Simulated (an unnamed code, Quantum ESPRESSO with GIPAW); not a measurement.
# Second-order quadrupolar lines: ¹⁷O in KHCO₃

Kalicinite (KHCO₃) in the monoclinic space group P2₁/c. Shieldings were computed by the GIPAW method with PBEsol in Quantum ESPRESSO, after the atoms had been relaxed in the given cell. The field gradients at the nuclei come from a PBEsol calculation by the unnamed code on the same atoms. ¹⁷O has spin 5/2. Drawn is its central transition under fast spinning, to second order in the quadrupolar coupling, with 4.4 ppm of broadening; dotted lines mark the isotropic shifts.

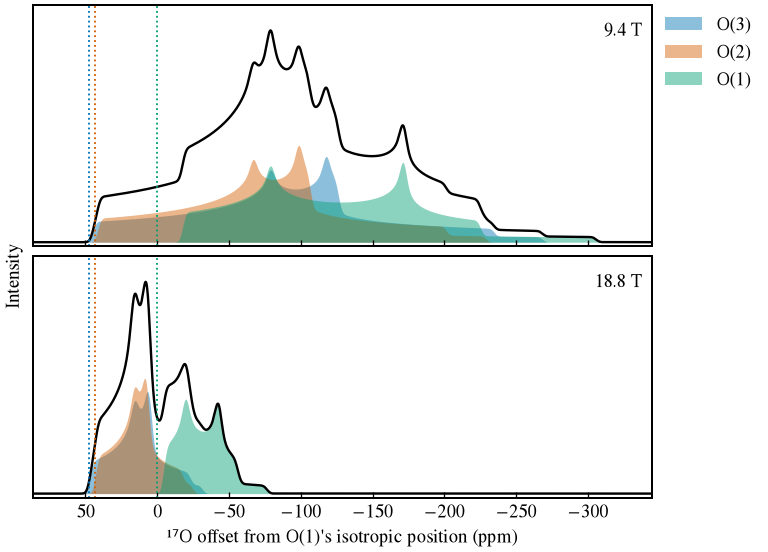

```
site                          neighbours  atoms in the computed cell  offset (ppm)  C_Q (MHz)     η
O(3)  one C and four K at 1.26 to 3.00 Å                           4          47.5       7.53  0.75
O(2)   one C and two K at 1.28 to 2.83 Å                           4          43.5       6.99  0.76
O(1)      the oxygen of a hydroxyl group                           4           0.0       7.67  0.36
```

Each site gives one such line: its steps and horns come from crystallites in all orientations, not from several sites. The second-order effect pulls the line to the right of its isotropic position, the centre of gravity of O(1) by 124.9 ppm at 9.4 T and by 31.2 ppm at 18.8 T. In ppm it falls with the square of the field, so the line also narrows by the same factor, 4.0.

Wall times in the study that this comes from, which may hold more runs than are used here (KHCO3, 24 atoms), on shared hosts:

| program | run | level | k-mesh | cutoff | hardware | wall time |
| --- | --- | --- | --- | --- | --- | --- |
| unnamed code | SCF and fields at the nuclei | PBEsol | 5×3×2 | 420 eV | 8 threads of Arm Neoverse V1 | 3 s |

Each time is that of one step. Some steps read the files of earlier runs, which need not all be listed here.

[This study's Quantum ESPRESSO runs used a patched development version (8.0dev).]
